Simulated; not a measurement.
# Valence band of ZnO at several photon energies

Zincite (ZnO) (space group P6₃mc, No. 186), a = 3.249 Å and c = 5.206 Å. An r²SCAN+U calculation by the program (a plane-wave cutoff of 500 eV and 12 × 12 × 6 k-points); the density of states was taken on 18 × 18 × 10 k-points. An effective U acts on Zn d (6 eV). Each shell's density of states is weighted with its atomic cross section and broadened (Gaussian of 0.35 eV, Lorentzian of 0.1 eV growing by 0.05 eV per eV of depth).

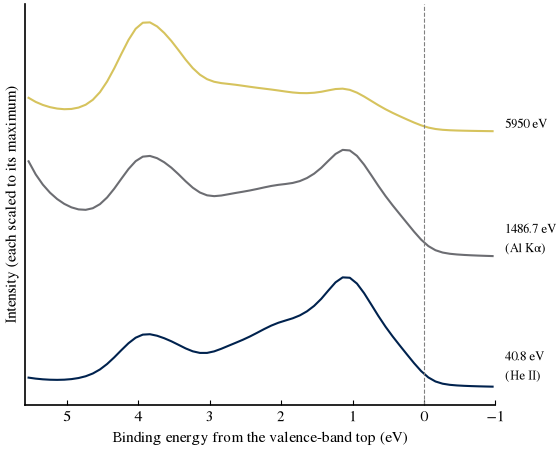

Shares of the plotted intensity:

| photon energy | O 2p (%) | Zn 3d (%) | Zn 4s (%) | O 2s (%) |
| --- | --- | --- | --- | --- |
| 40.8 eV (He II) | 90 | 9 | 0 | 0 |
| 1486.7 eV (Al Kα) | 18 | 68 | 8 | 4 |
| 5950 eV | 9 | 34 | 46 | 8 |

Zn 4s gives 0 % of the plotted intensity at 40.8 eV and 46 % at 5950 eV. Other strong lines lie outside the plot: Zn 3d at 7.0 eV and O 2s at 17.9 eV (with 1486.7 and 5950 eV photons). Measured levels of such inner shells lie deeper. With the lifetime broadening chosen here, their tails reach into the plot and count in the shares.

The levels are Kohn–Sham ones, so measured peaks can lie elsewhere, and satellites and background are missing.

Measured cost: 19 s on 4 threads of AMD EPYC 7R43 (Zen 3), shared host (SCF and DOS, r2SCAN+U, ZnO, 4 atoms, k-mesh 12×12×6, cutoff 500 eV, dense mesh 18×18×10).
